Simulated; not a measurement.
# Thermal expansion of GaP

GaP, cubic, space group F4̄3m (No. 216); a = 5.446 Å. Computed with PBE+D3(BJ) phonons from the program in the quasi-harmonic approximation.

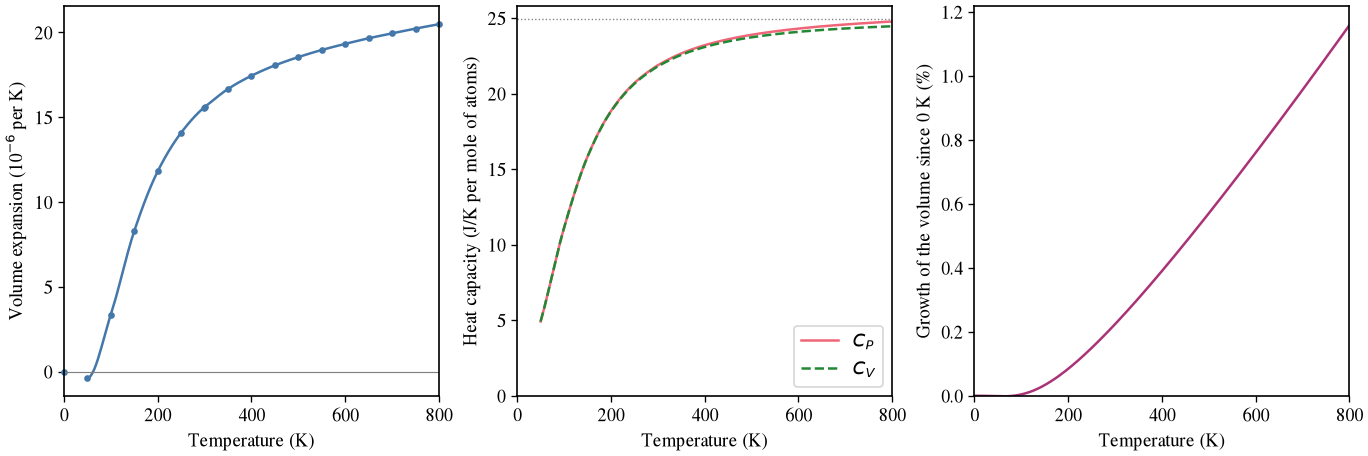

At 300 K the volume grows by 15.6 × 10⁻⁶ per kelvin, which is 5.2 × 10⁻⁶ for a length. Below about 60 K the coefficient is negative: there the crystal contracts as it warms. At 800 K the heat capacity at constant pressure exceeds that at constant volume by 0.3 J/K per mole of atoms. From 0 to 800 K the volume grows by 1.16 % in all. These are quasi-harmonic values: phonons at several volumes, no other anharmonic effects.

Cost of the run (DFPT phonons and thermal expansion, PBE+D3(BJ), GaP, 2 atoms, k-mesh 8×8×8, cutoff 487.2 eV, q-mesh 4×4×4): 8.3 min of wall time on 4 threads of Arm Neoverse V1, shared host.
